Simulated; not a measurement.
# TmTaSe4: one candidate of a structure search, part 2 of 3

Where does this trial cell of TmTaSe4 go when cell and atoms are let free?

DFT PBE, scalar-relativistic, plane waves, PAW; 4f electrons in the core of a trivalent norm-conserving potential.

### 4 Rough relaxation on the coarse mesh

The input, input.yaml:

```yaml
crystal:
  lattice:
    - [4.56873959, 0.0, 0.0]
    - [0.0, 4.56873959, 0.0]
    - [0.0, 0.0, 6.46763287]
  atoms:
    - { symbol: Tm, position: [0.0, 0.0, 0.0] }
    - { symbol: Ta, position: [0.5, 0.5, 0.5] }
    - { symbol: Se, position: [0.5, 0.0, 0.74646699] }
    - { symbol: Se, position: [0.0, 0.5, 0.25353301] }
    - { symbol: Se, position: [0.5, 0.0, 0.25353301] }
    - { symbol: Se, position: [0.0, 0.5, 0.74646699] }
basis:
  ecutwfc: 690
kpoints:
  mp_grid: { grid: [4, 4, 4] }
hamiltonian:
  xc: pbe
  pseudopotentials:
    kind: paw
    paw: { Tm: "pseudopotentials/pbe/nc/lanthanide_3plus/Tm.nc.paw" }
scf:
  occupations: { method: gaussian, width: 0.1 }
  lower_state_search: "off"
output:
  forces: true
  stress: true
  eigenvalues: true
relax:
  adjacent_minimum: "off"
  f_tol: 0.04
  max_steps: 70
  cell: { stress_tol: 0.4 }
```

Launch:

```bash
$ dft run input.yaml --threads 1 --pin off --max-ram 2560MiB --backend cpu --events-out ev --progress --plain --runs-dir out
```

Standard output:

```text
Warning: RAYON_NUM_THREADS=1 ignored (pool sized by the plan → 1); use --threads N
Tm: read from a norm-conserving record beside PAW files; such a site has no one-centre terms, and under a hybrid no exact exchange with its core (scaled_semilocal), whatever hamiltonian.pseudopotentials.frozen_core_exchange says
Engine: dft, aarch64-unknown-linux-gnu
Pseudopotentials: kind: paw
Pseudopotential: Tm, nc, valence charge 11, recommended cutoff 680.284656 eV (normal), <dir>
Pseudopotential: Ta, paw, valence charge 13, recommended cutoff 420 eV (normal), Ta.paw
Pseudopotential: Se, paw, valence charge 16, recommended cutoff 420 eV (normal), Se.paw
Functional definition: PBE
  parameter kappa = 0.804
  parameter beta = 0.06672455060314922
  exchange = pbe_x(kappa = kappa, mu = beta*pi^2/3)
  correlation = pbe_c(beta = beta)
Crystal: 6 atoms, lattice volume = 135.001 Å³
Basis set: ecut = 690 eV, 5511 PW (Γ), exchange–correlation on 80×80×120 points (8 copies of the dense FFT grid, shifted against one another)
Bands: 53, of which v1, the nominal top of the filled ones, is band 44 counted from 1 (43 counted from 0)
Symmetry: 16 space group operations
Space group: P4/mmm (ITA 123), of the structure as read, at distance tolerance 5.1e-5 Å
k-points: 18 of 64
Non-local potential: Tm, projectors of the file, l = 0: 2, l = 1: 2, l = 2: 2, l = 3: 1
Non-local potential: Ta, projectors of the file, l = 0: 3, l = 1: 2, l = 2: 2, l = 3: 1
Non-local potential: Se, projectors of the file, l = 0: 2, l = 1: 2, l = 2: 3, l = 3: 1
PAW form: soft (Blöchl's): semilocal exchange-correlation on the pseudo side does not see the compensation charge
PAW one-centre angular grid: Ta, 590 points (default); XC on 64 Gauss nodes
PAW one-centre angular grid: Se, 590 points (default); XC on 64 Gauss nodes
Initial density: superposition of atomic densities (chi_scale 0.1, normalization cell, long waves kept (reshape's long-wave potential 0.00 eV rms))
Initial wavefunctions: pseudopotential atomic-orbital guess
Functional: x = pbe(κ = 0.804, μ = 0.2195149727645171), c = pbe(β = 0.06672455060314922)
SCF iter   1: F=—  HF=-33062.536904 eV  |F-HF|=—  |Δ(HF+E_count)|=         —  Δρ=5.15e-2  dr2=6.26e0  ethr=3.10e-3  ⟨swp⟩=5.9  Hψ=3480  notcnv=0  defer=2
preconditioner: auto → LDOS  [metal: Δε(μ)=0.118 eV  Ē_g=7.657 eV  σ=0.100 eV  W_gap=0.49  n_scr=36 (ndim 8)  ℏωp=18.1 eV  f_vac=0.026  D(μ)=5.24/eV (n_scr^D=36)  β→1.0]
SCF iter   2: F=—  HF=-33061.123559 eV  |F-HF|=—  |Δ(HF+E_count)|=    1.41e0  Δρ=1.84e-2  dr2=5.91e-1  ethr=3.10e-3  ⟨swp⟩=3.4  Hψ=1675  notcnv=0  defer=39
SCF iter   3: F=—  HF=-33061.025375 eV  |F-HF|=—  |Δ(HF+E_count)|=   9.82e-2  Δρ=4.54e-3  dr2=4.12e-2  ethr=6.71e-4  ⟨swp⟩=2.7  Hψ=1845  notcnv=0  defer=39
SCF iter   4: F=—  HF=-33061.006597 eV  |F-HF|=—  |Δ(HF+E_count)|=   1.88e-2  Δρ=8.55e-4  dr2=1.28e-3  ethr=4.69e-5  ⟨swp⟩=2.0  Hψ=1830  notcnv=0  defer=39
SCF iter   5: F=—  HF=-33061.007475 eV  |F-HF|=—  |Δ(HF+E_count)|=   8.77e-4  Δρ=3.75e-4  dr2=4.89e-4  ethr=1.45e-6  ⟨swp⟩=3.0  Hψ=1724  notcnv=0  defer=39
SCF iter   6: F=—  HF=-33061.007504 eV  |F-HF|=—  |Δ(HF+E_count)|=   2.92e-5  Δρ=1.67e-4  dr2=1.20e-4  ethr=5.56e-7  ⟨swp⟩=2.0  Hψ=1135  notcnv=0  defer=39
SCF iter   7: F=—  HF=-33061.007510 eV  |F-HF|=—  |Δ(HF+E_count)|=   6.67e-6  Δρ=5.22e-5  dr2=3.89e-6  ethr=1.36e-7  ⟨swp⟩=2.0  Hψ=1130  notcnv=0  defer=39
SCF iter   8: F=—  HF=-33061.007454 eV  |F-HF|=—  |Δ(HF+E_count)|=   5.63e-5  Δρ=2.05e-5  dr2=7.44e-7  ethr=4.42e-9  ⟨swp⟩=3.0  Hψ=1650  notcnv=0  defer=39
SCF iter   9: F=-33061.007455 eV  HF=-33061.007455 eV  |F-HF|=3.73e-8  |Δ(HF+E_count)|=   5.20e-7  Δρ=6.10e-6  dr2=8.42e-8  ethr=1.14e-10  ⟨swp⟩=9.7  Hψ=4333  notcnv=0
SCF 1 converged in 9 iterations: F = -33061.007455 eV  dr2 = 8.42e-8
relax step   1: F+E_penalty+E_count = -33061.00745456 eV  Δ(F+E_penalty+E_count) = +0.000e0 eV  max|allowed force component| = 9.513e-1 eV/Å  Δτ_max = 0.0000 Å  P = +4.591 GPa  Ω = 135.001 Å³  (9 SCF iters, dr2 threshold 1.00e-7 eV, accepted)
Crystal: 6 atoms, lattice volume = 146.961 Å³
Basis set: ecut = 690 eV, 6033 PW (Γ), exchange–correlation on 80×80×120 points (8 copies of the dense FFT grid, shifted against one another)
Initial density: handed on by an earlier stage of this run
Initial wavefunctions: those handed on with the density
iter 1 solved again at ethr=4.96e-4 eV; its pass at ethr=3.10e-3 eV (dr2=4.37e-1 eV) is discarded
SCF iter   1: F=—  HF=-33060.994676 eV  |F-HF|=—  |Δ(HF+E_count)|=         —  Δρ=1.50e-2  dr2=4.39e-1  ethr=4.96e-4  ⟨swp⟩=1.2  Hψ=4182  notcnv=0
preconditioner: auto → LDOS  [metal: Δε(μ)=0.004 eV  Ē_g=8.062 eV  σ=0.100 eV  W_gap=0.03  n_scr=36 (ndim 8)  ℏωp=17.3 eV  f_vac=0.088  D(μ)=5.02/eV (n_scr^D=36)  β→1.0]
SCF iter   2: F=—  HF=-33060.907255 eV  |F-HF|=—  |Δ(HF+E_count)|=   8.74e-2  Δρ=7.70e-3  dr2=1.38e-1  ethr=4.96e-4  ⟨swp⟩=3.1  Hψ=1964  notcnv=0
SCF iter   3: F=—  HF=-33060.877430 eV  |F-HF|=—  |Δ(HF+E_count)|=   2.98e-2  Δρ=2.02e-3  dr2=1.61e-2  ethr=1.56e-4  ⟨swp⟩=2.2  Hψ=1470  notcnv=0
SCF iter   4: F=—  HF=-33060.874776 eV  |F-HF|=—  |Δ(HF+E_count)|=   2.65e-3  Δρ=7.22e-4  dr2=1.60e-3  ethr=1.84e-5  ⟨swp⟩=2.0  Hψ=1238  notcnv=0
SCF iter   5: F=—  HF=-33060.874790 eV  |F-HF|=—  |Δ(HF+E_count)|=   1.35e-5  Δρ=2.31e-4  dr2=6.92e-5  ethr=1.82e-6  ⟨swp⟩=2.0  Hψ=1120  notcnv=0
SCF iter   6: F=—  HF=-33060.874729 eV  |F-HF|=—  |Δ(HF+E_count)|=   6.07e-5  Δρ=1.03e-4  dr2=3.01e-5  ethr=7.86e-8  ⟨swp⟩=2.1  Hψ=1765  notcnv=0
SCF iter   7: F=—  HF=-33060.874731 eV  |F-HF|=—  |Δ(HF+E_count)|=   1.88e-6  Δρ=4.21e-5  dr2=6.79e-6  ethr=3.41e-8  ⟨swp⟩=1.9  Hψ=1070  notcnv=0
SCF iter   8: F=—  HF=-33060.874731 eV  |F-HF|=—  |Δ(HF+E_count)|=   3.85e-7  Δρ=1.45e-5  dr2=7.72e-7  ethr=7.72e-9  ⟨swp⟩=1.7  Hψ=1012  notcnv=0
SCF iter   9: F=-33060.874731 eV  HF=-33060.874731 eV  |F-HF|=1.46e-8  |Δ(HF+E_count)|=   5.04e-8  Δρ=3.01e-6  dr2=2.67e-8  ethr=6.82e-10  ⟨swp⟩=5.2  Hψ=2995  notcnv=0
the search or the solves at the SCF's close seem to have found levels that the self-consistency loop had missed (the run counts 1). By its estimate they hold under 1e-12 electrons; where the run keeps them, the occupations were computed again with them
SCF 2 converged in 9 iterations: F = -33060.874731 eV  dr2 = 2.67e-8
relax step   2: F+E_penalty+E_count = -33060.87473067 eV  Δ(F+E_penalty+E_count) = +1.327e-1 eV  max|allowed force component| = 1.379e0 eV/Å  Δτ_max = 0.1950 Å  P = -1.576 GPa  Ω = 146.961 Å³  energy of the carried Pulay correction = -5.412e-3 eV  (9 SCF iters, dr2 threshold 6.00e-7 eV, rejected (line search))
Crystal: 6 atoms, lattice volume = 141.767 Å³
Basis set: ecut = 690 eV, 5821 PW (Γ), exchange–correlation on 80×80×120 points (8 copies of the dense FFT grid, shifted against one another)
iter 1 solved again at ethr=1.44e-4 eV; its pass at ethr=3.10e-3 eV (dr2=1.26e-1 eV) is discarded
SCF iter   1: F=—  HF=-33061.288653 eV  |F-HF|=—  |Δ(HF+E_count)|=         —  Δρ=8.80e-3  dr2=1.27e-1  ethr=1.44e-4  ⟨swp⟩=1.1  Hψ=4408  notcnv=0
preconditioner: auto → LDOS  [metal: Δε(μ)=0.033 eV  Ē_g=8.001 eV  σ=0.100 eV  W_gap=0.18  n_scr=36 (ndim 8)  ℏωp=17.6 eV  f_vac=0.064  D(μ)=2.65/eV (n_scr^D=14)  β→1.0]
SCF iter   2: F=—  HF=-33061.268582 eV  |F-HF|=—  |Δ(HF+E_count)|=   2.01e-2  Δρ=5.09e-3  dr2=5.37e-2  ethr=1.44e-4  ⟨swp⟩=2.8  Hψ=1896  notcnv=0
SCF iter   3: F=—  HF=-33061.249774 eV  |F-HF|=—  |Δ(HF+E_count)|=   1.88e-2  Δρ=8.25e-4  dr2=1.74e-3  ethr=6.10e-5  ⟨swp⟩=2.0  Hψ=1456  notcnv=0
SCF iter   4: F=—  HF=-33061.249715 eV  |F-HF|=—  |Δ(HF+E_count)|=   5.94e-5  Δρ=4.50e-4  dr2=9.72e-4  ethr=1.98e-6  ⟨swp⟩=2.1  Hψ=1254  notcnv=0
SCF iter   5: F=—  HF=-33061.249650 eV  |F-HF|=—  |Δ(HF+E_count)|=   6.43e-5  Δρ=2.09e-4  dr2=1.86e-4  ethr=1.10e-6  ⟨swp⟩=1.8  Hψ=972  notcnv=0
SCF iter   6: F=—  HF=-33061.249636 eV  |F-HF|=—  |Δ(HF+E_count)|=   1.43e-5  Δρ=6.20e-5  dr2=1.42e-5  ethr=2.12e-7  ⟨swp⟩=1.4  Hψ=988  notcnv=0
SCF iter   7: F=—  HF=-33061.249644 eV  |F-HF|=—  |Δ(HF+E_count)|=   8.25e-6  Δρ=2.07e-5  dr2=9.12e-7  ethr=1.62e-8  ⟨swp⟩=2.0  Hψ=1172  notcnv=0
SCF iter   8: F=—  HF=-33061.249570 eV  |F-HF|=—  |Δ(HF+E_count)|=   7.39e-5  Δρ=3.96e-6  dr2=2.42e-8  ethr=1.04e-9  ⟨swp⟩=2.0  Hψ=1135  notcnv=0
SCF iter   9: F=-33061.249570 eV  HF=-33061.249570 eV  |F-HF|=7.42e-10  |Δ(HF+E_count)|=   1.71e-8  Δρ=5.88e-7  dr2=5.03e-10  ethr=4.36e-12  ⟨swp⟩=5.1  Hψ=3221  notcnv=0
SCF 3 converged in 9 iterations: F = -33061.249570 eV  dr2 = 5.03e-10
relax step   3: F+E_penalty+E_count = -33061.24957035 eV  Δ(F+E_penalty+E_count) = -2.421e-1 eV  max|allowed force component| = 8.637e-2 eV/Å  Δτ_max = 0.0765 Å  P = +0.080 GPa  Ω = 141.767 Å³  energy of the carried Pulay correction = -3.118e-3 eV  (9 SCF iters, accepted)
Crystal: 6 atoms, lattice volume = 141.831 Å³
iter 1 solved again at ethr=9.10e-7 eV; its pass at ethr=3.10e-3 eV (dr2=8.01e-4 eV) is discarded
SCF iter   1: F=—  HF=-33061.251083 eV  |F-HF|=—  |Δ(HF+E_count)|=         —  Δρ=6.71e-4  dr2=7.97e-4  ethr=9.10e-7  ⟨swp⟩=2.0  Hψ=3213  notcnv=0
preconditioner: auto → LDOS  [metal: Δε(μ)=0.033 eV  Ē_g=8.032 eV  σ=0.100 eV  W_gap=0.18  n_scr=36 (ndim 8)  ℏωp=17.6 eV  f_vac=0.068  D(μ)=3.17/eV (n_scr^D=20)  β→1.0]
SCF iter   2: F=—  HF=-33061.250970 eV  |F-HF|=—  |Δ(HF+E_count)|=   1.12e-4  Δρ=3.75e-4  dr2=2.93e-4  ethr=9.06e-7  ⟨swp⟩=2.0  Hψ=1715  notcnv=0
SCF iter   3: F=—  HF=-33061.250824 eV  |F-HF|=—  |Δ(HF+E_count)|=   1.46e-4  Δρ=8.16e-5  dr2=3.29e-5  ethr=3.33e-7  ⟨swp⟩=2.9  Hψ=1612  notcnv=0
SCF iter   4: F=—  HF=-33061.250819 eV  |F-HF|=—  |Δ(HF+E_count)|=   5.33e-6  Δρ=3.79e-5  dr2=3.77e-6  ethr=3.73e-8  ⟨swp⟩=2.0  Hψ=1172  notcnv=0
SCF iter   5: F=-33061.250819 eV  HF=-33061.250819 eV  |F-HF|=1.40e-7  |Δ(HF+E_count)|=   5.39e-8  Δρ=1.25e-5  dr2=2.80e-7  ethr=5.30e-10  ⟨swp⟩=3.4  Hψ=3166  notcnv=0
SCF 4 converged in 5 iterations: F = -33061.250819 eV  dr2 = 2.80e-7
relax step   4: F+E_penalty+E_count = -33061.25081876 eV  Δ(F+E_penalty+E_count) = -1.248e-3 eV  max|allowed force component| = 1.778e-2 eV/Å  Δτ_max = 0.0087 Å  P = +0.091 GPa  Ω = 141.831 Å³  energy of the carried Pulay correction = -3.147e-3 eV  (5 SCF iters, dr2 threshold 4.66e-7 eV, accepted)
Initial wavefunctions: pseudopotential atomic-orbital guess (no wavefunctions were taken with the density)
iter 1 solved again at ethr=6.92e-9 eV; its pass at ethr=3.10e-3 eV (dr2=6.09e-6 eV) is discarded
SCF iter   1: F=—  HF=-33061.254611 eV  |F-HF|=—  |Δ(HF+E_count)|=         —  Δρ=1.46e-4  dr2=1.77e-6  ethr=6.92e-9  ⟨swp⟩=3.9  Hψ=6303  notcnv=0
preconditioner: auto → LDOS  [metal: Δε(μ)=0.033 eV  Ē_g=8.032 eV  σ=0.100 eV  W_gap=0.18  n_scr=36 (ndim 8)  ℏωp=17.6 eV  f_vac=0.068  D(μ)=3.13/eV (n_scr^D=20)  β→1.0]
SCF iter   2: F=—  HF=-33061.254822 eV  |F-HF|=—  |Δ(HF+E_count)|=   2.11e-4  Δρ=6.35e-6  dr2=9.61e-8  ethr=2.02e-9  ⟨swp⟩=2.0  Hψ=1725  notcnv=0
SCF iter   3: F=—  HF=-33061.254822 eV  |F-HF|=—  |Δ(HF+E_count)|=   1.51e-8  Δρ=4.61e-6  dr2=1.29e-7  ethr=1.09e-10  ⟨swp⟩=3.0  Hψ=1911  notcnv=0
SCF iter   4: F=-33061.254822 eV  HF=-33061.254822 eV  |F-HF|=4.58e-10  |Δ(HF+E_count)|=   2.39e-8  Δρ=1.19e-6  dr2=1.77e-9  ethr=4.36e-12  ⟨swp⟩=4.6  Hψ=3665  notcnv=0
SCF 5 converged in 4 iterations: F = -33061.254822 eV  dr2 = 1.77e-9
relax step   5: F+E_penalty+E_count = -33061.25482241 eV  Δ(F+E_penalty+E_count) = -4.004e-3 eV  max|allowed force component| = 1.782e-2 eV/Å  Δτ_max = 0.0000 Å  P = +0.133 GPa  Ω = 141.831 Å³  stress off target by 2.16e-1 GPa  SCF on the basis re-selected at this cell (its energy is not comparable with the rows above)  (4 SCF iters)
basis re-selected at this cell: Δ(F+E_penalty+E_count) = -4.004e-3 eV, ΔP = +0.042 GPa vs the last step (what re-selecting the basis moved, of the pressure what is left beyond the Pulay correction that the steps carried, after the strain that the cell walked since its last selection, with what the two solves' SCF thresholds leave and, on support functions, any second-order correction that the steps lacked; it is no measure of the basis error at this ecutwfc). This SCF's stress stands 2.16e-1 GPa from its target on what of the cell is left free (relax.cell.stress_tol is 4.00e-1 GPa) and its largest allowed force component is 1.78e-2 eV/Å (relax.f_tol is 4.00e-2 eV/Å): within both
SCF converged after 4 iterations
Free energy (F): -33061.254822 eV
Harris-Foulkes:  -33061.254822 eV  (|F-HF|=4.58e-10)
Internal energy: -33061.239195 eV  (E = F + TS)
E sigma→0 (E₀):  -33061.247009 eV
Entropy (-TS):   -0.015627 eV (-2.605 meV/atom)
Fermi energy:    10.540079 eV
--- Per-component energies (eV) ---
  E_band       = -1749.411331
  E_kinetic    = 1151.626713
  E_local      = -10979.040251  (includes V_loc(G=0)·N_el)
  E_nonlocal   = -2388.206910
  E_hartree    = 5255.347334
  E_xc         = -953.728891
  E_vxc        = -809.448948  (∫ρ·V_xc dr)
  E_paw        = -16040.334568  (= ΣΔE_a)
  E_vpaw       = 764.964389  (= ΣTr[D̂ρ^β])
  E_aug_tail   = -0.000244  (compensation charges beyond the density's cutoff)
  E_ewald      = -9106.902377
  E_smearing   = -0.015627  (= −TS)
  E_closure    = 0.000000  (closes the sum)
  Σ components = -33061.254822   (vs F -33061.254822, Δ=0.00e0)
--- Forces (eV/Å), atoms counted from 1 ---
  atom   1  Tm     0.00000000     0.00000000     0.00000000
  atom   2  Ta     0.00000000     0.00000000     0.00000000
  atom   3  Se     0.00000000     0.00000000     0.01782430
  atom   4  Se     0.00000000     0.00000000    -0.01782430
  atom   5  Se    -0.00000000     0.00000000    -0.01782430
  atom   6  Se    -0.00000000     0.00000000     0.01782430
  max |Σ_I F_I| component: 6.94e-18 eV/Å
--- Stress (GPa, compression-positive) ---
        0.091300      -0.000000       0.000000
       -0.000000       0.091300      -0.000000
        0.000000      -0.000000       0.216141
  P = ⅓ Tr σ = 0.1329 GPa (1.329 kbar)
--- Band table (eV; the first three rows and the last of 18) ---
  k-point 0: bands = ["-58.7813", "-42.0642", "-36.8487", "-36.8465", "-36.8463", "-36.8453", "-36.8453", "-36.8437", "-36.8436", "-36.8436", "-36.8121", "-36.8120", "-36.8053", "-36.8052", "-36.7865", "-36.7865", "-36.7851", "-36.7851", "-36.7810", "-36.7788", "-36.7784", "-36.7760", "-25.1890", "-25.1890", "-25.1546", "-14.8713", "-14.8713", "-14.8622", "-3.7654", "-2.3790", "-1.8624", "-0.6888", "4.4099", "5.8698", "5.8698", "5.9636", "6.3851", "6.3851", "9.3073", "9.3073", "10.1164", "10.1656", "10.2230", "10.2230", "10.3958", "11.4679", "11.8124", "12.9335", "13.4271", "14.2109", "14.2777", "14.2777", "15.2570"]
  k-point 1: bands = ["-58.7813", "-42.0642", "-36.8486", "-36.8464", "-36.8463", "-36.8452", "-36.8452", "-36.8439", "-36.8437", "-36.8437", "-36.8121", "-36.8120", "-36.8053", "-36.8052", "-36.7864", "-36.7864", "-36.7852", "-36.7852", "-36.7808", "-36.7787", "-36.7785", "-36.7762", "-25.1890", "-25.1890", "-25.1546", "-14.8712", "-14.8712", "-14.8625", "-3.6283", "-2.6042", "-1.7588", "-0.8622", "4.9723", "5.9072", "5.9072", "6.2899", "6.2899", "6.4769", "8.6237", "9.5327", "9.5327", "10.0561", "10.1946", "10.1946", "10.3538", "10.4152", "12.3933", "13.3305", "13.7621", "13.9398", "13.9398", "14.7513", "14.9710"]
  k-point 2: bands = ["-58.7813", "-42.0642", "-36.8484", "-36.8466", "-36.8460", "-36.8451", "-36.8451", "-36.8441", "-36.8438", "-36.8438", "-36.8121", "-36.8120", "-36.8053", "-36.8052", "-36.7863", "-36.7863", "-36.7854", "-36.7854", "-36.7807", "-36.7787", "-36.7784", "-36.7765", "-25.1890", "-25.1890", "-25.1546", "-14.8712", "-14.8712", "-14.8627", "-3.3958", "-2.9193", "-1.5991", "-1.0879", "5.9724", "5.9724", "6.0288", "6.1708", "6.1708", "7.0999", "7.3949", "8.6673", "9.9349", "9.9349", "9.9904", "9.9904", "10.4353", "10.4784", "12.5445", "13.2386", "13.6708", "13.6708", "14.1241", "14.6416", "14.6416"]
  k-point 17: bands = ["-58.7813", "-42.0638", "-36.8473", "-36.8473", "-36.8454", "-36.8454", "-36.8453", "-36.8445", "-36.8442", "-36.8431", "-36.8087", "-36.8087", "-36.8086", "-36.8086", "-36.7869", "-36.7856", "-36.7856", "-36.7848", "-36.7796", "-36.7796", "-36.7775", "-36.7775", "-25.1956", "-25.1956", "-25.1529", "-14.8999", "-14.8999", "-14.8487", "-2.3363", "-2.3363", "-1.9370", "-1.9370", "4.2886", "5.4469", "5.5099", "5.5528", "7.3294", "7.3294", "8.0681", "8.0681", "8.3253", "10.3489", "10.5102", "11.2035", "11.2280", "11.4598", "12.4227", "12.4227", "13.0603", "13.4871", "14.5130", "14.9333", "14.9333"]
--- Relaxed structure (4 steps of the walk, 3 accepted, 1 SCFs on fresh bases) ---
  F+E_penalty+E_count = -33061.25482241 eV   max|allowed force component| = 1.782e-2 eV/Å   (the final SCF, on the basis selected at the relaxed cell)
  cell:  # Å, volume = 141.8306 Å³
    - [4.628503818740333, 7.289757769139926e-34, 4.288091004813015e-34]
    - [-1.3293087696666924e-33, 4.628503818740333, -2.1440464026882136e-35]
    - [4.856275470825741e-34, 9.105512395048684e-35, 6.62046954991867]
  atoms:
    - { symbol: Tm, position: [3.2318458952108842e-34, -2.8893406085230996e-34, -4.4666958911365254e-35] }
    - { symbol: Ta, position: [0.49999999999999994, 0.49999999999999994, 0.4999999999999999] }
    - { symbol: Se, position: [0.49999999999999994, 1.1416847389300995e-35, 0.7332945681915144] }
    - { symbol: Se, position: [-1.4051597335862797e-35, 0.49999999999999994, 0.2667054318084855] }
    - { symbol: Se, position: [0.49999999999999994, 4.830204664704267e-35, 0.2667054318084855] }
    - { symbol: Se, position: [2.38875464311615e-34, 0.49999999999999994, 0.7332945681915144] }
```

Run time: 94 s. Hardware: 1 thread of Arm Neoverse V1, shared host; peak memory 0.58 GiB.

Relaxation path:

| step | energy from step 1 (eV/cell) | largest force component (eV/Å) | pressure (GPa) | volume (Å³) |
| --- | --- | --- | --- | --- |
| 1 | 0.0000 | 0.9513 | 4.59 | 135.00 |
| 2 | 0.1327 | 1.3794 | -1.58 | 146.96 |
| 3 | -0.2421 | 0.0864 | 0.08 | 141.77 |
| 4 | -0.2434 | 0.0178 | 0.09 | 141.83 |
| 5 | -0.2474 | 0.0178 | 0.13 | 141.83 |

Step 1 is the start. Step 5 repeats the geometry before it on a plane-wave basis chosen anew for that cell, so its energy need not be comparable with the rows above. Step 2 was tried and not accepted.

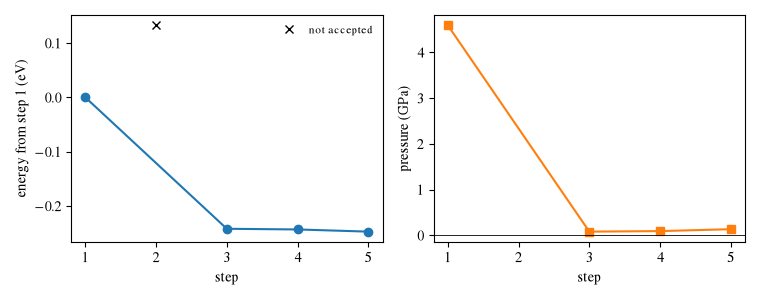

Energy and pressure along the relaxation.

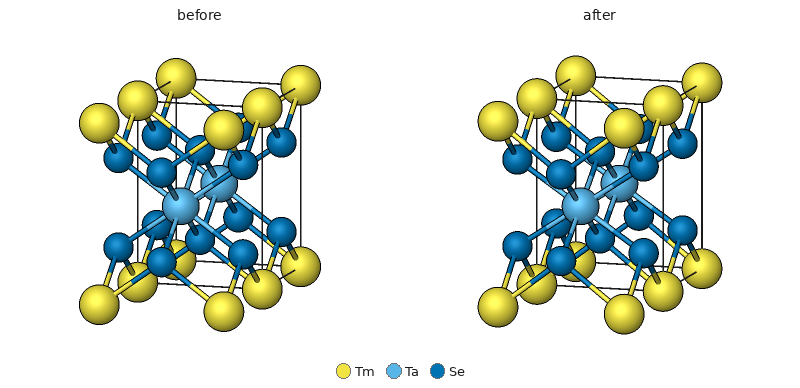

Before and after, at one scale.

|  | before | after | change |
| --- | --- | --- | --- |
| a (Å) | 4.569 | 4.629 | +1.3 % |
| b (Å) | 4.569 | 4.629 | +1.3 % |
| c (Å) | 6.468 | 6.620 | +2.4 % |
| volume (Å³/atom) | 22.50 | 23.64 | +5.1 % |
| shortest distance (Å) | 2.786 | 2.782 | -0.1 % |
| space group (0.01 Å) | P4/mmm | P4/mmm | same |

Forces and stress were held to the start's 16 operations: a distortion of lower symmetry was not tested.

(Continued in part 3 of 3.)
